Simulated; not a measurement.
# In_Ca in CaO: formation energy and charge states

In on a Ca site (In_Ca) in CaO (Fm3̄m), in a supercell of 54 atoms. The energies are r²SCAN results of an electronic-structure code. Formation energies are given with chemical potentials of the pure elements. For Ca that is the Ca-rich limit. Other conditions shift all charge states alike, by an amount that depends on the compounds of In too. Each straight piece belongs to one charge state, whose charge is the slope; dots mark the transition levels.

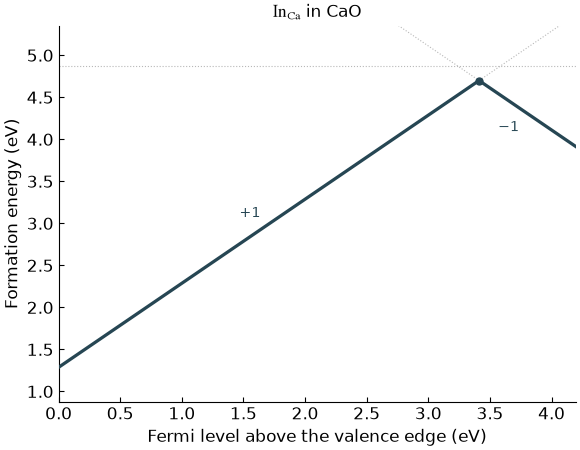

From the valence edge to the conduction edge the lowest charge state goes +1 → −1. The transition level is ε(+1/−1) = 3.41 eV above the valence edge. 0 is never the lowest state: the defect goes from +1 straight to −1, which is called negative-U behaviour.

| charge state | formation energy at the valence edge (eV) | at the conduction edge (eV) |
| --- | --- | --- |
| +1 | 1.29 | 5.48 |
| 0 | 4.88 | 4.88 |
| −1 | 8.11 | 3.91 |

Charge states from +1 to −1 were run. Charged states carry corrections for the periodic images and the potential's zero, of up to 0.23 eV. The gap is 4.20 eV in r²SCAN, as a rule still less than the measured one. The chemical potential of In is that of the pure element; where a compound with the host's elements holds it more firmly, the true limit is lower, which raises all these energies alike and leaves the levels alone.

Unless a measurement is named, the values are calculated.

Measured cost of this study's runs, whether or not they are used above, all on 4 threads of Arm Neoverse V1, shared host:

| run | level | formula | atoms | charge | k-mesh | cutoff | runs | wall time |
| --- | --- | --- | --- | --- | --- | --- | --- | --- |
| relaxation of atoms | r2SCAN | Ca26InO27 | 54 | -1 | 1×1×1 | 500 eV | 1 | 92 s |
| relaxation of atoms | r2SCAN, spin-polarised | Ca26InO27 | 54 | 0 | 1×1×1 | 500 eV | 1 | 3.7 min |
| relaxation of atoms | r2SCAN | Ca26InO27 | 54 | +1 | 1×1×1 | 500 eV | 1 | 88 s |
| SCF and bands | r2SCAN | CaO | 2 | 0 | 3×3×3 | 500 eV | 1 | 1.1 s |
| SCF, from a saved state | r2SCAN | Ca26InO27 | 54 | -1 | 2×2×2 | 500 eV | 1 | 1.9 min |
| SCF, from a saved state | r2SCAN, spin-polarised | Ca26InO27 | 54 | 0 | 2×2×2 | 500 eV | 2 | 4.2 to 4.6 min each |
| SCF and fields at the nuclei, from a saved state | r2SCAN, spin-polarised | Ca26InO27 | 54 | 0 | 2×2×2 | 500 eV | 1 | 4.2 min |
| SCF, from a saved state | r2SCAN | Ca26InO27 | 54 | +1 | 2×2×2 | 500 eV | 1 | 1.9 min |
| SCF and bands | r2SCAN | CaO | 2 | 0 | 6×6×6 | 500 eV | 1 | 1.4 s |
| place-levels (post-processing) | r2SCAN | Ca26InO27 | 54 | 0 | – | – | 1 | 0.33 s |

Each time is that of one step. Some steps read the files of earlier runs, which need not all be listed here.
